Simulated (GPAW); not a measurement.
# Near-edge structure at the Cl K edge of CsGeCl3 (R3m), part 2 of 3

Aim: the near-edge shape at the Cl K edge of CsGeCl3 (R3m), and what the core hole does to it.

GPAW 26.7.0; X-ray absorption from dipole matrix elements to empty bands, plane-wave PAW LDA.

So far. Step 2 (The field without a hole): The mesh shows a gap of 2.69 eV, so the hole is first treated in a charged cell, without the excited electron. Step 3 (Spectrum without a core hole, Cl atom 3): Main maxima below 24 eV (height): 1.8 eV (1.91), 3.2 eV (2.20), 5.8 eV (1.15), 15.1 eV (1.23) and 21.7 eV (1.00). A K edge sees empty p states on the absorber.

**5. Spectrum with FCH, Cl atom 3**

The holes are 5.5 Å apart. In GPAW the data set carries the hole's charge, so charge=0 means a charged cell and charge=-1 a neutral one. The excited electron is left out and a uniform background balances the charge. After the field has converged, empty bands are computed with the density fixed and the dipole matrix elements are summed.

Contents of xas.py:

```python
import numpy as np
from ase import Atoms
from ase.parallel import parprint, paropen
from gpaw import GPAW, PW, FermiDirac, Mixer, MixerDif, setup_paths
from gpaw.test import gen
setup_paths.insert(0, '.')
gen('Cl', name='fch1s', xcname='LDA', corehole=(1, 0, 1), write_xml=True)
from gpaw.mpi import world
world.barrier()

atoms = Atoms('CsGeCl3',
    cell=[[3.84681639, 2.22096048, 3.17830053],
     [-3.84681639, 2.22096048, 3.17830053],
     [0, -4.44192096, 3.17830053]],
    scaled_positions=[[0.99840335, 0.99840335, 0.99840335],
     [0.51553315, 0.51553315, 0.51553315],
     [0.94863817, 0.49671267, 0.49671267],
     [0.49671267, 0.94863817, 0.49671267],
     [0.49671267, 0.49671267, 0.94863817]],
    pbc=True)
atoms.calc = calc = GPAW(legacy_gpaw=True, mode=PW(430, force_complex_dtype=True), xc='LDA', setups={2: 'fch1s'},
    kpts={'size': (4, 4, 4), 'gamma': True}, occupations=FermiDirac(0.02),
    charge=0, mixer=Mixer(0.1, 5, 50), maxiter=150,
    convergence={'density': 0.0001, 'eigenstates': 1e-6}, txt='scf.txt')
energy = atoms.get_potential_energy() + calc.get_reference_energy()
ef = calc.get_fermi_level()
out = dict(energy=energy, fermi=ef, forces=atoms.get_forces().tolist())
parprint(f'all-electron energy {energy:.4f} eV, Fermi level {ef:.4f} eV')
ev = np.array([[calc.get_eigenvalues(k, s) for k in range(len(calc.get_ibz_k_points()))] for s in range(calc.get_number_of_spins())])
out['homo'], out['lumo'], out['counts'] = ev[ev < ef].max(), ev[ev > ef].min(), sorted(set((ev < ef).sum((0, 2)).tolist()))
out['filled'] = (ev[:, 0] < ef).sum(1).tolist()

from ase.units import Ha
from gpaw.xas import dipole_matrix_elements
nb = int(calc.get_number_of_electrons() / 2) + 100
top, nb = nb, nb + 8 + nb // 12
nscf = calc.fixed_density(kpts={'size': (4, 4, 4), 'gamma': True}, nbands=nb,
    convergence={'bands': top, 'eigenstates': 5e-3}, maxiter=60, txt='nscf.txt')
cell = atoms.cell.array
ops = [cell.T @ U.T @ np.linalg.inv(cell.T) for U in nscf.wfs.kd.symmetry.op_scc]
filled = [17]  # bands filled in the ground state, by spin
E = np.arange(-6, 34, 0.1)
fwhm = np.interp(E, [4, 25], [0.9, 3.5])
Y, X, zero, highest = 0, 0, 1e9, 1e9
for spin in range(nscf.get_number_of_spins()):
    wfs = nscf.wfs
    mine = wfs.bd.get_slice()  # this rank's bands
    A = dipole_matrix_elements(wfs.setups[2])
    eps = np.zeros((wfs.kd.nibzkpts, nb))
    d = np.zeros((3, A.shape[1], wfs.kd.nibzkpts, nb), complex)
    for kpt in wfs.kpt_u:
        if kpt.s == spin and 2 in kpt.P_ani:
            eps[kpt.k, mine] = kpt.eps_n * Ha
            d[:, :, kpt.k, mine] = (kpt.weight * wfs.nspins / 2) ** 0.5 * np.inner(A, kpt.P_ani[2])
    world.sum(eps)
    world.sum(d)
    T = np.einsum('amkn,bmkn->abkn', d, d.conj()).real
    T = sum(np.einsum('ai,ijkn,bj->abkn', R, T, R) for R in ops) / len(ops)
    empty = np.ones_like(eps, bool) & (np.arange(nb) >= filled[spin])
    zero, highest = min(zero, eps[empty].min()), min(highest, eps[:, top - 1].min())
    lines = [(eps, T, empty)] if spin == 0 else lines + [(eps, T, empty)]
for eps, T, empty in lines:
    f = np.einsum('aakn->akn', T).reshape(3, -1)
    x = eps.ravel() - zero
    w = np.interp(x, E, fwhm) / 2.35482
    g = np.exp(-0.5 * ((E[:, None] - x) / w) ** 2) / (w * (2 * np.pi) ** 0.5)
    Y = Y + (f * empty.ravel()) @ g.T
    X = X + (f * ~empty.ravel()) @ g.T
out.update(E=E.round(2).tolist(), xas=Y.tolist(), xes=X.tolist(), zero=zero, valid=highest - zero, nk=len(eps), nb=nb)
for i in range(0, len(E), 10):
    parprint(f'{E[i]:7.2f}', *(f'{v:10.3e}' for v in Y[:, i]))
import json
with paropen('out.json', 'w') as f:
    json.dump(out, f)
```

Launch:

```console
$ OMP_NUM_THREADS=1 mpirun -n 4 gpaw python xas.py
```

Numbers of over 12 decimals in the logs are rounded to 6 here.

What it wrote:

```text
Input parameters:
  convergence: {density: 0.0001,
                eigenstates: 1e-06}
  kpts: {gamma: True,
         size: (4, 4, 4)}
  maxiter: 150
  mixer: {backend: pulay,
          beta: 0.1,
          method: separate,
          nmaxold: 5,
          weight: 50}
  mode: {ecut: 430.0,
         force_complex_dtype: True,
         name: pw}
  occupations: {fixmagmom: False,
                name: fermi-dirac,
                width: 0.02}
  setups: {2: fch1s}

Initialize ...

[... PAW data sets ...]

Reference energy: -303373.402908  # eV

Spin-paired calculation

[... convergence settings ...]
Symmetries present (total): 1
  [... symmetry matrices ...]

64 k-points: 4 x 4 x 4 Monkhorst-Pack grid + [1/8,1/8,1/8]
36 k-points in the irreducible part of the Brillouin zone
       k-points in crystal coordinates                weights
   0:     0.00000000    0.00000000    0.00000000          1/64
   1:     0.00000000    0.00000000    0.25000000          2/64
   2:     0.00000000    0.00000000    0.50000000          1/64
   3:     0.00000000    0.25000000   -0.25000000          2/64
   4:     0.00000000    0.25000000    0.00000000          2/64
   5:     0.00000000    0.25000000    0.25000000          2/64
   6:     0.00000000    0.25000000    0.50000000          2/64
   7:     0.00000000    0.50000000    0.00000000          1/64
   8:     0.00000000    0.50000000    0.25000000          2/64
   9:     0.00000000    0.50000000    0.50000000          1/64
          ...
  35:     0.50000000    0.50000000    0.50000000          1/64

Wave functions: Plane wave expansion
  Cutoff energy: 430.000 eV
  Number of coefficients (min, max): 3281, 3314
  Pulay-stress correction: 0.000000 eV/Ang^3 (de/decut=0.000000)
  Using FFTW library
  Wavefunction extrapolation:
    Improved wavefunction reuse through dual PAW basis

Occupation numbers: Fermi-Dirac:
  width: 0.0200  # eV

Eigensolver
   Davidson(niter=2)

Densities:
  Coarse grid: 27*27*27 grid
  Fine grid: 54*54*54 grid
  Total Charge: 1.000000

Density mixing:
  Method: separate
  Backend: pulay
  Linear mixing parameter: 0.1
  old densities: 5
  Width of damping distribution: 1.1
  Damping of long wavelength oscillations: 50

[... Hamiltonian set-up ...]
Number of atoms: 5
Number of atomic orbitals: 21
Number of bands in calculation: 21
Number of valence electrons: 34
Bands to converge: occupied

... initialized

Initializing position-dependent things.

Density initialized from atomic densities
Creating initial wave functions:
  21 bands from LCAO basis set

            Cs

         Cl      Cl

           Cle

Atomic positions and initial magnetic moments

Positions:
   0 Cs    -0.000000    0.000000    9.519678    ( 0.0000,  0.0000,  0.0000)
   1 Ge     0.000000   -0.000000    4.915558    ( 0.0000,  0.0000,  0.0000)
   2 Cl     1.738474    1.003709    6.172461    ( 0.0000,  0.0000,  0.0000)
   3 Cl    -1.738474    1.003709    6.172461    ( 0.0000,  0.0000,  0.0000)
   4 Cl     0.000000   -2.007417    6.172461    ( 0.0000,  0.0000,  0.0000)

Unit cell:
           periodic     x           y           z      points  spacing
  1. axis:    yes    3.846816    2.220960    3.178301    27     0.2023
  2. axis:    yes   -3.846816    2.220960    3.178301    27     0.2023
  3. axis:    yes    0.000000   -4.441921    3.178301    27     0.2023

  Lengths:   5.461891   5.461891   5.461891
  Angles:   89.546228  89.546228  89.546228

Effective grid spacing dv^(1/3) = 0.2023

iter:   1   -36.039308
iter:   2   -35.394245   -1.65  -1.11
iter:   3   -34.004850   -1.40  -1.18
iter:   4   -33.974416   -2.72  -1.50
iter:   5   -33.924643   -2.67  -1.57
iter:   6   -33.901691   -2.89  -2.00
iter:   7   -33.899540   -3.59  -2.22
iter:   8   -33.898945c  -4.40  -2.70
iter:   9   -33.898950c  -5.06  -2.79
iter:  10   -33.898886c  -5.01  -2.92
iter:  11   -33.898874c  -6.06c -3.39
iter:  12   -33.898874c  -6.80c -3.41
iter:  13   -33.898879c  -6.37c -3.45
iter:  14   -33.898879c  -7.09c -3.64
iter:  15   -33.898876c  -6.37c -3.70
iter:  16   -33.898875c  -7.29c -4.06c

Converged after 16 iterations.

Dipole moment: (0.675621, 0.390020, 19.119084) |e|*Ang

Energy contributions relative to reference atoms: (reference = -303373.402908)

Kinetic:         +5.267025
Potential:      -22.307717
External:        +0.000000
XC:             -16.952399
Entropy (-ST):   -0.000000
Local:           +0.094216
SIC:             +0.000000
--------------------------
Free energy:    -33.898875
Extrapolated:   -33.898875

Showing only first 2 kpts
 Kpt  Band  Eigenvalues  Occupancy
  0    15      0.37118    2.00000
  0    16      0.44396    2.00000
  0    17      5.83898    0.00000
  0    18      6.38415    0.00000

  1    15      0.21344    2.00000
  1    16      0.53756    2.00000
  1    17      6.09274    0.00000
[...]
Fermi level: 2.50750

Gap: 1.550 eV
Transition (v -> c):
  (s=0, k=35, n=16, [0.50, 0.50, 0.50]) -> (s=0, k=35, n=17, [0.50, 0.50, 0.50])
No difference between direct/indirect transitions

Forces in eV/Ang:
  0 Cs    0.03373    0.01947    0.00501
  1 Ge   -1.74768   -1.00904   -0.44644
  2 Cl    1.20260    0.69431    0.90338
  3 Cl    0.42696   -0.14817   -0.22651
  4 Cl    0.08517    0.44392   -0.22644
Scalar-relativistic atomic LDA calculation for Cl (Chlorine, Z=17)
Core hole in 1s state (1s occupation: 1.0)
450 radial gridpoints.
|------------------------------------------------|
|------------------------------------------------|
[... the atom generator's iteration count ...]

Energy contributions:
-------------------------
Kinetic:     +356.732518
XC:           -22.239746
Potential:   -690.338691
-------------------------
Total:       -355.845919

state      eigenvalue         ekin         rmax
-----------------------------------------------
1s^1.0 :  -107.726002   141.772241        0.059
2s^2.0 :   -10.972790    23.767707        0.349
2p^6.0 :    -8.968435    23.615349        0.282
3s^2.0 :    -1.303438     4.240034        1.185
3p^5.0 :    -0.820961     3.450540        1.257
-----------------------------------------------
(units: Bohr and Hartree)

Generating PAW setup
Kinetic energy of the core from tauc = 331.998599
Cutoffs:
rc(s)=1.500
rc(p)=1.500
rc(d)=1.500
rc(vbar)=1.350
rc(comp)=1.500
rc(nct)=1.500

Kinetic energy of the core states: 330.999752
Charge: 1.0
Core electrons: 9.0
Valence electrons: 7.0
Pseudo-core charge: 0.090694
Shape function alpha=4.444
Pseudo-electron charge 7.494753
state    eigenvalue         norm
--------------------------------
3s(2) :    -1.303438     1.198160
*s    :    -0.303438
3p(5) :    -0.820961     1.001548
*p    :     0.179039
*d    :     0.000000
--------------------------------

Diagonalizing with gridspacing h=0.050

state   all-electron     PAW
-------------------------------
3s:      -1.303438    -1.304343
3p:      -0.820961    -0.822054
*d:                   -0.151956
*f:                   -0.015229
-------------------------------
all-electron energy -303407.3018 eV, Fermi level 2.5075 eV
[...]
31.00  1.667e-06  1.642e-06  1.753e-06
  32.00  1.507e-06  1.476e-06  1.568e-06
  33.00  1.440e-06  1.445e-06  1.518e-06
```

It took 44 s on 4 MPI ranks of Intel Xeon Platinum 8488C (Sapphire Rapids), shared host; peak memory 0.35 GiB; 2.9 min of CPU time.

The Cl K spectrum, Cl atom 3, full core hole (charged cell) (energy from the lowest empty level; intensity scaled to a mean of 1 over the first 20 eV; polarised curves are means over the symmetry-equivalent atoms):

```
E (eV)  isotropic  ε ⊥ c  ε ∥ c
  -2.0       0.00   0.00   0.00
  -0.5       0.01   0.01   0.01
   1.0       1.09   1.12   1.01
   2.5       1.54   1.57   1.49
   4.0       0.85   0.84   0.85
   5.5       1.07   1.11   0.99
   7.0       0.99   1.00   0.97
   8.5       0.67   0.68   0.66
  10.0       0.68   0.70   0.65
  11.5       0.88   0.90   0.84
  13.0       1.00   0.98   1.03
  14.5       1.33   1.26   1.47
  16.0       1.28   1.23   1.36
  17.5       1.08   1.10   1.05
  19.0       1.06   1.08   1.02
  20.5       1.14   1.17   1.08
  22.0       1.14   1.16   1.08
  23.5       1.05   1.05   1.04
  25.0       1.04   1.03   1.06
  26.5       1.12   1.10   1.17
  28.0       1.22   1.17   1.31
  29.5       1.20   1.16   1.28
  31.0       1.04   1.02   1.08
```

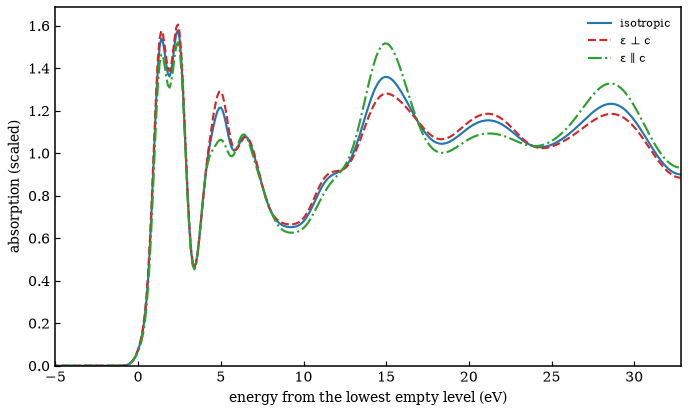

The Cl K edge, Cl atom 3, full core hole (charged cell): main maxima at 1.4, 2.4 and 15.0 eV.

Main maxima below 24 eV (height): 1.4 eV (1.54), 2.4 eV (1.58), 5.0 eV (1.21), 6.5 eV (1.08), 15.0 eV (1.36) and 21.2 eV (1.15). 

The hole costs E(hole) − E(ground) = 2821.69 eV, and the lowest empty level of the hole cell on the spectrum's mesh lies at 3.56 eV, which puts the zero at 2825.24 eV. One term is added: -17.80 eV, since the hole is spin-paired here and a spin-polarised one costs that much less in the free atom (computed apart). The photon energy is then 2807.44 eV. The functional and the charged cell's background leave an error in such absolute values: in the free atom LDA prices this hole 9.7 eV below PBE (computed apart), and PBE is itself good to a few eV.

**6. Spectrum with HCH, Cl atom 3**

The holes are 5.5 Å apart. The data set carries half a charge, which charge=0 leaves uncompensated but for the background. Half a hole is Slater's transition state, a compromise that weakens the attraction. After the field has converged, empty bands are computed with the density fixed and the dipole matrix elements are summed.

Changed against the first core-hole run: core hole from full to half.

xas.py: that of step 5 with these lines changed.

```diff
@@ -6,3 +6,3 @@
 setup_paths.insert(0, '.')
-gen('Cl', name='fch1s', xcname='LDA', corehole=(1, 0, 1), write_xml=True)
+gen('Cl', name='hch1s', xcname='LDA', corehole=(1, 0, 0.5), write_xml=True)
 from gpaw.mpi import world
@@ -20,3 +20,3 @@
     pbc=True)
-atoms.calc = calc = GPAW(legacy_gpaw=True, mode=PW(430, force_complex_dtype=True), xc='LDA', setups={2: 'fch1s'},
+atoms.calc = calc = GPAW(legacy_gpaw=True, mode=PW(430, force_complex_dtype=True), xc='LDA', setups={2: 'hch1s'},
     kpts={'size': (4, 4, 4), 'gamma': True}, occupations=FermiDirac(0.02),
```

What it wrote:

```text
Input parameters:
  convergence: {density: 0.0001,
                eigenstates: 1e-06}
  kpts: {gamma: True,
         size: (4, 4, 4)}
  maxiter: 150
  mixer: {backend: pulay,
          beta: 0.1,
          method: separate,
          nmaxold: 5,
          weight: 50}
  mode: {ecut: 430.0,
         force_complex_dtype: True,
         name: pw}
  occupations: {fixmagmom: False,
                name: fermi-dirac,
[...]
*p    :     0.446985
*d    :     0.000000
--------------------------------

Diagonalizing with gridspacing h=0.050

state   all-electron     PAW
-------------------------------
3s:      -1.016569    -1.017370
3p:      -0.553015    -0.553825
*d:                   -0.016623
*f:                    0.032295
-------------------------------
all-electron energy -304840.6287 eV, Fermi level 2.9914 eV
[...]
32.00  1.650e-06  1.627e-06  1.751e-06
  33.00  1.563e-06  1.573e-06  1.680e-06
[key lines of the parts left out:]
Converged after 17 iterations.
Dipole moment: (0.342638, 0.197772, 18.860842) |e|*Ang
Free energy:    -25.412824
Fermi level: 2.99139
```

The job ended after 44 s (4 MPI ranks; peak memory 0.35 GiB; 2.9 min of CPU time).

```
E (eV)  first run  this run
  -2.0       0.00      0.00
  -1.0       0.00      0.00
   0.0       0.07      0.12
   1.0       1.09      0.87
   2.0       1.39      1.45
   3.0       0.79      1.56
   4.0       0.85      1.12
   5.0       1.21      1.08
   6.0       1.03      1.07
   7.0       0.99      0.87
   8.0       0.73      0.62
   9.0       0.65      0.59
  10.0       0.68      0.71
  11.0       0.83      0.86
  12.0       0.91      0.86
  13.0       1.00      0.93
  14.0       1.24      1.16
  15.0       1.36      1.31
  16.0       1.28      1.23
  17.0       1.14      1.04
  18.0       1.05      0.94
  19.0       1.06      0.98
  20.0       1.12      1.04
  21.0       1.15      1.08
  22.0       1.14      1.08
  23.0       1.08      1.02
  24.0       1.03      0.96
  25.0       1.04      0.96
  26.0       1.09      1.01
  27.0       1.16      1.08
  28.0       1.22      1.14
  29.0       1.23      1.15
  30.0       1.16      1.09
  31.0       1.04      0.99
  32.0       0.93      0.89
```

Against the first run the r.m.s. difference is 16 %. The highest intensity below 16 eV goes from 2.4 eV (1.58) to 2.7 eV (1.73).

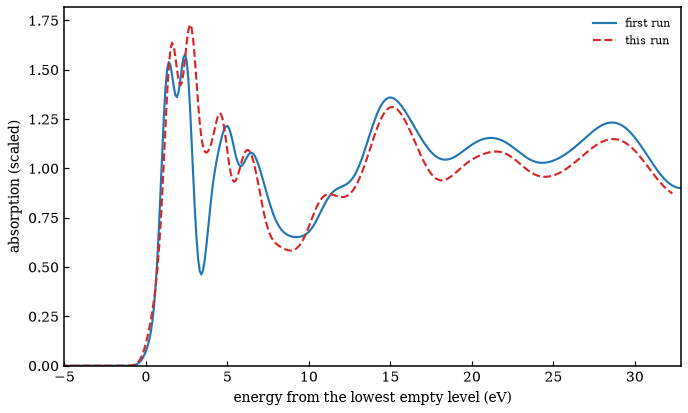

The effect of the change (core hole from full to half).

**7. Reference energy of the cell**

The cutoff changes for the next run, so it gets a reference energy of its own.

Contents of scf.py:

```python
import numpy as np
from ase import Atoms
from ase.parallel import parprint, paropen
from gpaw import GPAW, PW, FermiDirac, Mixer, MixerDif, setup_paths
from gpaw.test import gen
setup_paths.insert(0, '.')
gen('Cl', name='nch1s', xcname='LDA', corehole=(1, 0, 0), write_xml=True)
from gpaw.mpi import world
world.barrier()

atoms = Atoms('CsGeCl3',
    cell=[[3.84681639, 2.22096048, 3.17830053],
     [-3.84681639, 2.22096048, 3.17830053],
     [0, -4.44192096, 3.17830053]],
    scaled_positions=[[0.99840335, 0.99840335, 0.99840335],
     [0.51553315, 0.51553315, 0.51553315],
     [0.94863817, 0.49671267, 0.49671267],
     [0.49671267, 0.94863817, 0.49671267],
     [0.49671267, 0.49671267, 0.94863817]],
    pbc=True)
atoms.calc = calc = GPAW(legacy_gpaw=True, mode=PW(600, force_complex_dtype=True), xc='LDA', setups={2: 'nch1s'},
    kpts={'size': (4, 4, 4), 'gamma': True}, occupations=FermiDirac(0.02),
    charge=0, mixer=Mixer(0.1, 5, 50), maxiter=150,
    convergence={'density': 0.0001, 'eigenstates': 1e-6}, txt='scf.txt')
energy = atoms.get_potential_energy() + calc.get_reference_energy()
ef = calc.get_fermi_level()
out = dict(energy=energy, fermi=ef, forces=atoms.get_forces().tolist())
parprint(f'all-electron energy {energy:.4f} eV, Fermi level {ef:.4f} eV')
ev = np.array([[calc.get_eigenvalues(k, s) for k in range(len(calc.get_ibz_k_points()))] for s in range(calc.get_number_of_spins())])
out['homo'], out['lumo'], out['counts'] = ev[ev < ef].max(), ev[ev > ef].min(), sorted(set((ev < ef).sum((0, 2)).tolist()))
out['filled'] = (ev[:, 0] < ef).sum(1).tolist()
import json
with paropen('out.json', 'w') as f:
    json.dump(out, f)
```

Launch:

```console
$ OMP_NUM_THREADS=1 mpirun -n 4 gpaw python scf.py
```

What it wrote:

```text
Input parameters:
  convergence: {density: 0.0001,
                eigenstates: 1e-06}
  kpts: {gamma: True,
         size: (4, 4, 4)}
  maxiter: 150
  mixer: {backend: pulay,
          beta: 0.1,
          method: separate,
          nmaxold: 5,
          weight: 50}
  mode: {ecut: 600.0,
         force_complex_dtype: True,
         name: pw}
  occupations: {fixmagmom: False,
                name: fermi-dirac,
[...]
3s(2) :    -0.760282     1.143215
*s    :     0.239718
3p(5) :    -0.319739     1.008389
*p    :     0.680261
*d    :     0.000000
--------------------------------

Diagonalizing with gridspacing h=0.050

state   all-electron     PAW
-------------------------------
3s:      -0.760282    -0.760987
3p:      -0.319739    -0.320416
*d:                    0.046341
*f:                    0.076040
-------------------------------
all-electron energy -306229.0665 eV, Fermi level 3.5622 eV
[key lines of the parts left out:]
Converged after 14 iterations.
Dipole moment: (-0.000000, 0.000000, 18.599998) |e|*Ang
Free energy:    -19.594567
Fermi level: 3.56225
```

Elapsed: 12 s, on 4 MPI ranks; peak memory 0.25 GiB; 47 s of CPU time.

Reference energy: -306229.067 eV with the cores included.

(Continued in part 3 of 3.)

[Banner, clock and machine lines of the logs are left out without a mark of their own.]

[Logs are printed without paths, hosts, clocks, repeated set-up lines and the standing remarks that a program may print on its own settings, such as how far it seeks lower states.]

[Hosts, paths, dates, database ids (printed as entryN), source tags and the programs' standing remarks are cut or masked in the printed files.]

[Lists of maxima count a maximum above −3 eV only where it reaches 4 % of the highest in the window and stands out from its surroundings by 2 % of it (1.5 % where it reaches 55 %); shoulders and weaker maxima are passed over, and of the rest the first, up to two pre-edge ones and the few strongest are named.]
